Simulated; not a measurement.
# square MgCl₂ monolayer: valence photoemission at three photon energies

Square MgCl₂ monolayer, a = 3.933 Å in the plane. Calculated with the PBEsol functional (a plane-wave cutoff of 420 eV and 8 × 8 × 1 k-points). Each shell's density of states is weighted with its atomic cross section and its angular factor (linearly polarised light, analyser at 0°) and broadened (Gaussian of 0.1 eV, Lorentzian of 0.1 eV growing by 0.08 eV per eV of depth). Atoms further below the surface count less.

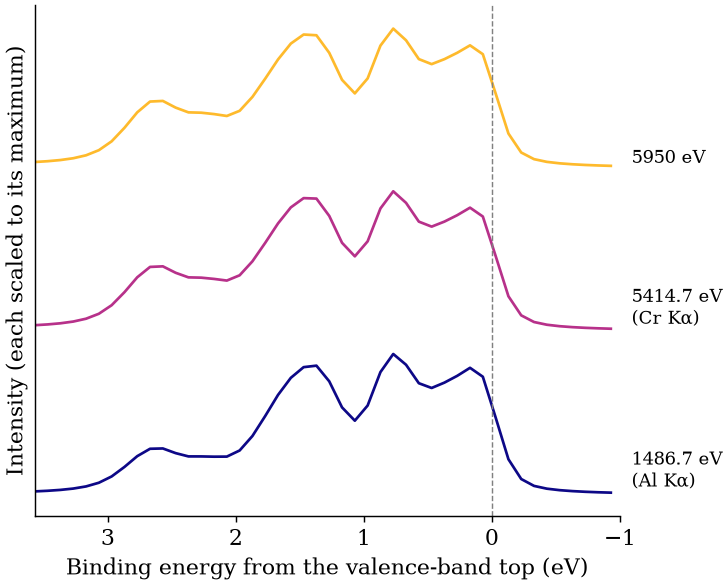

Shares of the plotted intensity:

| photon energy | Cl 3p (%) | Cl 3s (%) |
| --- | --- | --- |
| 1486.7 eV (Al Kα) | 95 | 3 |
| 5414.7 eV (Cr Kα) | 84 | 11 |
| 5950 eV | 82 | 13 |

Cl 3s gives 3 % of the plotted intensity at 1486.7 eV and 13 % at 5950 eV. Another strong line lies outside the plot: Cl 3s at 12.7 eV.

Measured spectra hold satellites and a background too, and their peaks are shifted by self-energy effects.

The run (SCF, states at listed k-points and DOS, PBEsol, MgCl2, 3 atoms, k-mesh 8×8×1, cutoff 420 eV) took 6.4 s on 4 threads of Arm Neoverse V2, shared host.
